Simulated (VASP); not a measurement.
**HfO2 with PBE + D3(BJ): from relaxation to properties**

What structure does HfO2 take at this level, and what are its properties? The steps: full relaxation (PBE + D3(BJ)), second relaxation, density, ELF and potential (PBE + D3(BJ)), bands along the symmetry lines (PBE + D3(BJ)), density of states (PBE + D3(BJ)) and field gradients at the nuclei (PBE + D3(BJ)). The start is a cell from a database of measured crystal structures.

Method: PBE with D3(BJ); plane waves and PAW (Hf_pv, O), in VASP 6.6.1.

## 1. Set-up

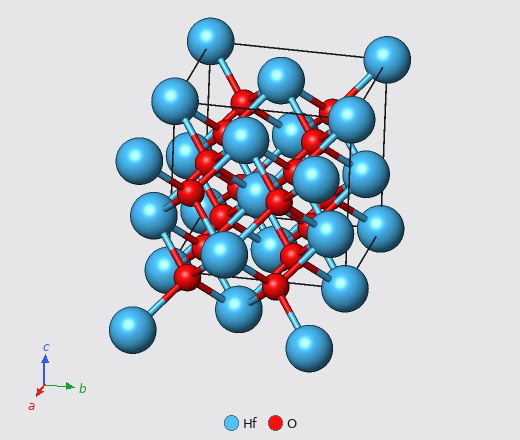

Start, viewed slightly off an axis; hafnium blue, oxygen red. 2×1×1 cells are drawn. This picture shows the conventional cell, with its axes. Some periodic images of atoms are drawn too.

## 2. Full relaxation (PBE + D3(BJ))

Properties are meant for the cell that this level of theory prefers, so cell and atoms are relaxed first (ISIF = 3) until forces and stress are small; EDIFFG sets the threshold. PBE, the usual starting point, adds the gradient of the density. A dispersion term adds the long-range attraction that semilocal functionals lack. D3 with Becke-Johnson damping keeps a finite attraction at short range.

Input file INCAR:

```
SYSTEM = HfO2
PREC = Accurate
ENCUT = 520
EDIFF = 1E-06
NELM = 100
ISMEAR = 0
SIGMA = 0.05
LREAL = .FALSE.
ALGO = Normal
GGA = PE
IVDW = 12
NBANDS = 17
LASPH = .TRUE.
LORBIT = 11
LWAVE = .FALSE.
LCHARG = .FALSE.
KPAR = 2
IBRION = 2
NSW = 60
ISIF = 3
EDIFFG = -0.01
```

Input file POSCAR:

```
HfO2
1.0
    0.0000000000      2.5575000000      2.5575000000
    2.5575000000      0.0000000000      2.5575000000
    2.5575000000      2.5575000000      0.0000000000
Hf O
1 2
Direct
    0.0000000000      0.0000000000      0.0000000000
    0.2500000000      0.2500000000      0.2500000000
    0.7500000000      0.7500000000      0.7500000000
```

Input file KPOINTS:

```
Automatic mesh
0
Gamma
9 9 9
0 0 0
```

PAW data sets: Hf_pv and O (PBE family, release 64).

Run with:

```
$ mpirun -np 2 vasp_std
```

The program printed:

```text
[banner, memory and clock lines left out]
running    2 mpi-ranks, on    1 nodes
 distrk:  each k-point on    1 cores,    2 groups
 distr:  one band on    1 cores,    1 groups

 POSCAR found type information on POSCAR HfO
 POSCAR found :  2 types and       3 ions
 LDA part: xc-table for (Slater+PW92), standard interpolation
 POSCAR, INCAR and KPOINTS ok, starting setup
 FFT: planning ... GRIDC
 FFT: planning ... GRID_SOFT
 FFT: planning ... GRID
 WAVECAR not read
 entering main loop
       N       E                     dE             d eps       ncg     rms          rms(c)
DAV:   1     0.925051533675E+02    0.92505E+02   -0.12732E+04  1190   0.128E+03
DAV:   2    -0.321965674736E+02   -0.12470E+03   -0.12112E+03  1577   0.293E+02
DAV:   3    -0.360418155464E+02   -0.38452E+01   -0.38370E+01  1389   0.473E+01
DAV:   4    -0.360633236310E+02   -0.21508E-01   -0.21502E-01  1595   0.394E+00
DAV:   5    -0.360634686821E+02   -0.14505E-03   -0.14505E-03  1404   0.293E-01    0.453E+01
DAV:   6    -0.303783535693E+02    0.56851E+01   -0.23639E+01  1231   0.340E+01    0.403E+01
DAV:   7    -0.302752275674E+02    0.10313E+00   -0.76308E-01  1339   0.722E+00    0.285E+01
DAV:   8    -0.302559389825E+02    0.19289E-01   -0.32071E-01  1225   0.535E+00    0.904E+00
DAV:   9    -0.302333004016E+02    0.22639E-01   -0.68741E-02  1214   0.229E+00    0.226E+00
DAV:  10    -0.302335407872E+02   -0.24039E-03   -0.38736E-03  1437   0.484E-01    0.135E-01
DAV:  11    -0.302335408794E+02   -0.92243E-07   -0.20053E-04  1345   0.116E-01    0.192E-01
DAV:  12    -0.302335593238E+02   -0.18444E-04   -0.57597E-05  1270   0.523E-02    0.584E-02
DAV:  13    -0.302335604335E+02   -0.11097E-05   -0.16827E-06  1337   0.107E-02    0.131E-02
DAV:  14    -0.302335607925E+02   -0.35904E-06   -0.31471E-07   846   0.436E-03
   1 F= -.30932397E+02 E0= -.30932397E+02  d E =-.309324E+02
 curvature:   0.00 expect dE= 0.000E+00 dE for cont linesearch  0.000E+00
 trial: gam= 0.00000 g(F)=  0.135E-48 g(S)=  0.191E+00 ort = 0.000E+00 (trialstep = 0.100E+01)
 search vector abs. value=  0.191E+00
 bond charge predicted
       N       E                     dE             d eps       ncg     rms          rms(c)
DAV:   1    -0.311201007939E+02   -0.88654E+00   -0.25143E+01  1264   0.447E+01    0.158E+01
DAV:   2    -0.302650379624E+02    0.85506E+00   -0.31782E+00  1247   0.129E+01    0.525E+00
DAV:   3    -0.301349770887E+02    0.13006E+00   -0.15931E-01  1261   0.360E+00    0.314E+00
DAV:   4    -0.301078433959E+02    0.27134E-01   -0.91732E-02  1306   0.243E+00    0.238E+00
DAV:   5    -0.301089223265E+02   -0.10789E-02   -0.25587E-03  1433   0.412E-01    0.367E+00
DAV:   6    -0.301075171425E+02    0.14052E-02   -0.42625E-03  1382   0.447E-01    0.123E-01
DAV:   7    -0.301075183255E+02   -0.11829E-05   -0.16059E-04  1382   0.110E-01    0.969E-02
DAV:   8    -0.301075197270E+02   -0.14015E-05   -0.16991E-06  1397   0.103E-02    0.705E-02
DAV:   9    -0.301075167252E+02    0.30017E-05   -0.18170E-05  1273   0.356E-02    0.383E-02
DAV:  10    -0.301075164578E+02    0.26742E-06   -0.41190E-07   653   0.548E-03
   2 F= -.30881926E+02 E0= -.30881926E+02  d E =0.504711E-01
 trial-energy change:    0.050471  1 .order    0.058590   -0.190937    0.308118
 step:   0.4061(harm=  0.3826)  dis= 0.00000  next Energy=   -30.971714 (dE=-0.393E-01)
 bond charge predicted
       N       E                     dE             d eps       ncg     rms          rms(c)
DAV:   1    -0.305993778150E+02   -0.49186E+00   -0.87135E+00  1224   0.258E+01    0.994E+00
DAV:   2    -0.303033414345E+02    0.29604E+00   -0.12335E+00  1199   0.798E+00    0.321E+00
DAV:   3    -0.302553345472E+02    0.48007E-01   -0.71118E-02  1231   0.216E+00    0.198E+00
DAV:   4    -0.302444083204E+02    0.10926E-01   -0.38347E-02  1295   0.153E+00    0.136E+00
DAV:   5    -0.302446738827E+02   -0.26556E-03   -0.73401E-04  1488   0.220E-01    0.199E+00
DAV:   6    -0.302442649675E+02    0.40892E-03   -0.11404E-03  1389   0.243E-01    0.102E-01
DAV:   7    -0.302442645841E+02    0.38344E-06   -0.40612E-05  1395   0.539E-02    0.750E-02
DAV:   8    -0.302442622216E+02    0.23625E-05   -0.16717E-06  1266   0.107E-02    0.205E-02
DAV:   9    -0.302442617529E+02    0.46865E-06   -0.34476E-06  1263   0.151E-02
   3 F= -.30972590E+02 E0= -.30972590E+02  d E =-.401935E-01
 curvature:  -0.19 expect dE=-0.786E-05 dE for cont linesearch -0.786E-05
 trial: gam=-0.01446 g(F)=  0.448E-48 g(S)=  0.411E-04 ort = 0.280E-02 (trialstep = 0.881E+00)
 search vector abs. value=  0.897E-08
 reached required accuracy - stopping structural energy minimisation
```

Elapsed: 28 s, on 2 MPI ranks of Intel Xeon Platinum 8488C (Sapphire Rapids), shared host; peak memory 0.35 GiB; 54 s of CPU time.

Lines that name or quote the potential files are left out of all logs, and their timing lines are given in words.

OUTCAR, selected parts (step 2):

```text
ion  position               nearest neighbor table
   1  0.000  0.000  0.000-   3 2.21   3 2.21   3 2.21   2 2.21   3 2.21   2 2.21   2 2.21   2 2.21

  LATTYP: Found a face centered cubic cell.
 ALAT       =     5.1150000000

 Subroutine GETGRP returns: Found 48 space group operations
 (whereof 48 operations were pure point group operations)

The static configuration has the point symmetry O_h .

 Found     35 irreducible k-points:

   k-points           NKPTS =     35   k-points in BZ     NKDIM =     35   number of bands    NBANDS=     17

   dimension x,y,z NGX =    28 NGY =   28 NGZ =   28
   dimension x,y,z NGXF=    56 NGYF=   56 NGZF=   56

   ENCUT  =  520.0 eV  38.22 Ry    6.18 a.u.   6.72  6.72  6.72*2*pi/ulx,y,z

   NELECT =      22.0000    total number of electrons

 k-points in reciprocal lattice and weights: Automatic mesh
   0.00000000  0.00000000  0.00000000       0.001
   0.11111111  0.00000000  0.00000000       0.011
   0.22222222  0.00000000  0.00000000       0.011
   0.33333333  0.00000000  0.00000000       0.011
   0.44444444  0.00000000  0.00000000       0.011
   0.11111111  0.11111111  0.00000000       0.008
   0.22222222  0.11111111  0.00000000       0.033
   0.33333333  0.11111111  0.00000000       0.033
   0.44444444  0.11111111  0.00000000       0.033
[...]
-0.33333333  0.44444444  0.11111111       0.033
  -0.33333333  0.44444444  0.22222222       0.033

 Edisp (eV)   -0.77441

 average (electrostatic) potential at core
       1 -37.1948       2 -69.4493       3 -69.4493

 E-fermi :   4.5828

 k-point     1 :       0.0000    0.0000    0.0000
  band No.  band energies     occupation
    ...
      7      -1.0325      2.00000
      8      -1.0325      2.00000
      9       3.7754      2.00000
     10       3.7755      2.00000
     11       3.7755      2.00000
     12       8.3006      0.00000
     13       8.3006      0.00000
     14      10.3278      0.00000
     15      14.9727      0.00000
     16      14.9727      0.00000
    ...

 k-point     2 :       0.1111    0.0000    0.0000
  band No.  band energies     occupation
    ...
      7      -0.9107      2.00000
      8      -0.6919      2.00000
      9       3.4042      2.00000
     10       3.5409      2.00000
     11       3.5409      2.00000
     12       8.5431      0.00000
     13       8.5431      0.00000
     14      10.8274      0.00000
     15      14.3830      0.00000
     16      14.7508      0.00000
    ...

 k-point     3 :       0.2222    0.0000    0.0000
  band No.  band energies     occupation
    ...
      7      -0.5955      2.00000
      8       0.1440      2.00000
      9       2.6147      2.00000
     10       3.0723      2.00000
     11       3.0723      2.00000
     12       8.9649      0.00000
     13       8.9649      0.00000
     14      11.5344      0.00000
     15      13.7006      0.00000
     16      14.3112      0.00000
    ...

 Edisp (eV)   -0.72833

  Total      -0.02921    -0.02921    -0.02921    -0.00000    -0.00000     0.00000
  in kB      -1.45456    -1.45456    -1.45456    -0.00000    -0.00000     0.00000
  external pressure =       -1.45 kB  Pullay stress =        0.00 kB

  energy-cutoff  :      520.00
  volume of cell :       32.17
      direct lattice vectors                 reciprocal lattice vectors
     0.000000000  2.524269852  2.524269852    -0.198077079  0.198077079  0.198077079
     2.524269852  0.000000000  2.524269852     0.198077079 -0.198077079  0.198077079
     2.524269852  2.524269852  0.000000000     0.198077079  0.198077079 -0.198077079

 POSITION                                       TOTAL-FORCE (eV/Angst)
 -----------------------------------------------------------------------------------
      0.00000      0.00000      0.00000         0.000000     -0.000000     -0.000000
      1.26213      1.26213      1.26213         0.000000     -0.000000      0.000000
      3.78640      3.78640      3.78640        -0.000000      0.000000     -0.000000
 -----------------------------------------------------------------------------------
    total drift:                                0.000000      0.000000      0.000000

  FREE ENERGIE OF THE ION-ELECTRON SYSTEM (eV)
  ---------------------------------------------------
  free  energy   TOTEN  =       -30.9725903377 eV

  energy  without entropy=      -30.9725903377  energy(sigma->0) =      -30.97259034

 reached required accuracy - stopping structural energy minimisation

 total charge
# of ion       s       p       d       tot
------------------------------------------
    1        0.296   6.589   1.384   8.269
    2        1.561   3.562   0.000   5.123
    3        1.561   3.562   0.000   5.123
--------------------------------------------------
tot          3.418  13.713   1.384  18.515

[... 3 further parts left out ...]
```

CONTCAR:

```
HfO2
   1.00000000000000
     0.0000000000000000    2.5242698519428464    2.5242698519428464
     2.5242698519428464    0.0000000000000000    2.5242698519428464
     2.5242698519428464    2.5242698519428464    0.0000000000000000
  Hf              O
     1     2
Direct
     0.0000000000000000    0.0000000000000000    0.0000000000000000
     0.2500000000000000    0.2500000000000000    0.2500000000000000
     0.7500000000000000    0.7500000000000000    0.7500000000000000
```

The gap is read on the k-mesh alone, so it is an upper bound where the band edges lie off the mesh. Harder data sets than Hf_pv exist (the GW ones), and pressures, volumes and forces can shift noticeably with them. The run keeps the 48 symmetry operations of its start, so it cannot find a distortion of lower symmetry.

The steps of the relaxation:

```tsv
step	energy less that of the first step (eV)	largest force (eV/Å)	pressure (GPa)	volume (Å³)
1	0.0000	0.0000	-9.53	33.46
2	0.0505	0.0000	16.95	30.35
3	-0.0402	0.0000	-0.15	32.17
```

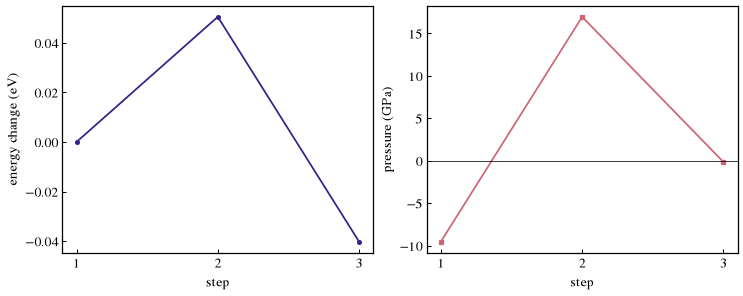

Energy and pressure along the relaxation.

```tsv
conventional cell, symmetrised	before	after	change
a (Å)	5.115	5.049	-1.3 %
b (Å)	5.115	5.049	-1.3 %
c (Å)	5.115	5.049	-1.3 %
volume (Å³/atom)	11.15	10.72	-3.8 %
```

Final coordinates:

```
Hf O
1.0
     0.00000    2.52427    2.52427
     2.52427    0.00000    2.52427
     2.52427    2.52427    0.00000
Hf O
1 2
Direct
  0.00000 0.00000 0.00000
  0.25000 0.25000 0.25000
  0.75000 0.75000 0.75000
```

Numbers from this step:

| Property | Result |
| --- | --- |
| electrons | 22 |
| bands | 17 |
| irreducible k-points | 35 |
| symmetry operations | 48 |
| free energy (TOTEN) | -30.97 eV |
| Fermi energy | 4.583 eV |
| pressure | -0.1455 GPa |
| metallic | no |
| valence top at k | -0.4444, 0.4444, 0 |
| conduction bottom at k | 0.4444, 0.4444, 0 |
| least direct gap at k | -0.4444, 0.4444, 0 |
| SCF cycles over all ionic steps | 33 |
| gap on the k-mesh | 3.950 eV |
| least direct gap on the k-mesh | 4.066 eV |

It ends with forces that vanish by symmetry and a pressure of -0.15 GPa. The volume lies -3.8 % from that of the database's start, which holds the thermal and zero-point expansion of its experiment.

## 3. Second relaxation

The basis stayed that of the start cell while the cell moved. A rerun from the cell reached resets it; the error of the finite cutoff stays.

INCAR is that of step 2.

Input file POSCAR:

```
HfO2
1.0
    0.0000000000      2.5242698519      2.5242698519
    2.5242698519      0.0000000000      2.5242698519
    2.5242698519      2.5242698519      0.0000000000
Hf O
1 2
Direct
    0.0000000000      0.0000000000      0.0000000000
    0.2500000000      0.2500000000      0.2500000000
    0.7500000000      0.7500000000      0.7500000000
```

KPOINTS is that of step 2.

Run with:

```
$ mpirun -np 2 vasp_std
```

The program printed:

```text
[... set-up lines as in an earlier step ...]
 entering main loop
       N       E                     dE             d eps       ncg     rms          rms(c)
DAV:   1     0.922287097376E+02    0.92229E+02   -0.12711E+04  1190   0.128E+03
DAV:   2    -0.322156175350E+02   -0.12444E+03   -0.12067E+03  1537   0.300E+02
DAV:   3    -0.359748719621E+02   -0.37593E+01   -0.37512E+01  1369   0.470E+01
DAV:   4    -0.359965315399E+02   -0.21660E-01   -0.21655E-01  1556   0.402E+00
DAV:   5    -0.359966732435E+02   -0.14170E-03   -0.14170E-03  1423   0.289E-01    0.492E+01
DAV:   6    -0.303624454262E+02    0.56342E+01   -0.22849E+01  1231   0.343E+01    0.427E+01
DAV:   7    -0.302764048186E+02    0.86041E-01   -0.70958E-01  1345   0.709E+00    0.294E+01
DAV:   8    -0.302596778225E+02    0.16727E-01   -0.24584E-01  1232   0.482E+00    0.856E+00
DAV:   9    -0.302421855887E+02    0.17492E-01   -0.56175E-02  1235   0.205E+00    0.223E+00
DAV:  10    -0.302423382271E+02   -0.15264E-03   -0.35480E-03  1402   0.471E-01    0.113E-01
DAV:  11    -0.302423443798E+02   -0.61527E-05   -0.18567E-04  1436   0.115E-01    0.181E-01
DAV:  12    -0.302423598376E+02   -0.15458E-04   -0.50038E-05  1242   0.494E-02    0.569E-02
DAV:  13    -0.302423609249E+02   -0.10873E-05   -0.16038E-06  1404   0.106E-02    0.120E-02
DAV:  14    -0.302423612309E+02   -0.30605E-06   -0.23546E-07   802   0.389E-03
   1 F= -.30970690E+02 E0= -.30970690E+02  d E =-.309707E+02
 curvature:   0.00 expect dE= 0.000E+00 dE for cont linesearch  0.000E+00
 trial: gam= 0.00000 g(F)=  0.169E-47 g(S)=  0.403E-04 ort = 0.000E+00 (trialstep = 0.100E+01)
 search vector abs. value=  0.403E-04
 reached required accuracy - stopping structural energy minimisation
```

It took 15 s on 2 MPI ranks; peak memory 0.33 GiB.

Parts of OUTCAR (step 3):

```text
  LATTYP: Found a face centered cubic cell.
 ALAT       =     5.0485397038

The static configuration has the point symmetry O_h .

 Found     35 irreducible k-points:

   ENCUT  =  520.0 eV  38.22 Ry    6.18 a.u.   6.64  6.64  6.64*2*pi/ulx,y,z

   NELECT =      22.0000    total number of electrons

 E-fermi :   4.5885

 k-point     1 :       0.0000    0.0000    0.0000
  band No.  band energies     occupation
    ...
      7      -1.0323      2.00000
      8      -1.0323      2.00000
      9       3.7758      2.00000
     10       3.7758      2.00000
     11       3.7758      2.00000
     12       8.3005      0.00000
     13       8.3005      0.00000
     14      10.3279      0.00000
     15      14.9728      0.00000
     16      14.9728      0.00000
    ...

 k-point     2 :       0.1111    0.0000    0.0000
  band No.  band energies     occupation
    ...
      7      -0.9104      2.00000
      8      -0.6916      2.00000
      9       3.4045      2.00000
     10       3.5411      2.00000
     11       3.5411      2.00000
     12       8.5432      0.00000
     13       8.5432      0.00000
     14      10.8276      0.00000
     15      14.3834      0.00000
     16      14.7512      0.00000
    ...

 Edisp (eV)   -0.72833

  Total      -0.02890    -0.02890    -0.02890     0.00000     0.00000    -0.00000
  in kB      -1.43921    -1.43921    -1.43921     0.00000     0.00000    -0.00000
  external pressure =       -1.44 kB  Pullay stress =        0.00 kB

 POSITION                                       TOTAL-FORCE (eV/Angst)
 -----------------------------------------------------------------------------------
      0.00000      0.00000      0.00000         0.000000      0.000000      0.000000
      1.26213      1.26213      1.26213         0.000000      0.000000      0.000000
      3.78640      3.78640      3.78640        -0.000000     -0.000000     -0.000000
 -----------------------------------------------------------------------------------
    total drift:                                0.000000      0.000000      0.000000

  FREE ENERGIE OF THE ION-ELECTRON SYSTEM (eV)
  ---------------------------------------------------
  free  energy   TOTEN  =       -30.9706898157 eV

  energy  without entropy=      -30.9706898157  energy(sigma->0) =      -30.97068982

 total charge
# of ion       s       p       d       tot
------------------------------------------
    1        0.296   6.589   1.384   8.269
    2        1.562   3.562   0.000   5.124
    3        1.562   3.562   0.000   5.124
--------------------------------------------------
tot          3.420  13.712   1.384  18.516

[... 6 parts as in an earlier step ...]

[... 6 further parts left out ...]
```

Little changed from the start: no atom moved by 0.005 Å and no cell edge by 0.1 %.

Numbers from this step:

```yaml
fermi_energy: 4.588 eV
pressure: -0.1439 GPa
scf_cycles_over_all_ionic_steps: 14
gap_on_the_k_mesh: 3.949 eV
```

It ends with forces that vanish by symmetry and a pressure of -0.14 GPa. The volume moved by under 0.01 %: the run met its threshold at the first step.

(Continued in part 2 of 3.)

[Lines on the potential files, build, host, timing and source positions are cut from VASP's logs without a mark.]

[Logs are printed without paths, hosts, clocks, repeated set-up lines and the standing remarks that a program may print on its own settings, such as how far it seeks lower states.]

[Hosts, paths, dates, database ids (printed as entryN), source tags and the programs' standing remarks are cut or masked in the printed files.]

[A measured line is paired with the nearest computed mode of its activity, which favours agreement.]

[In band tables of VASP the shares of atoms and orbitals are scaled to a sum of 1 inside the atoms' spheres.]
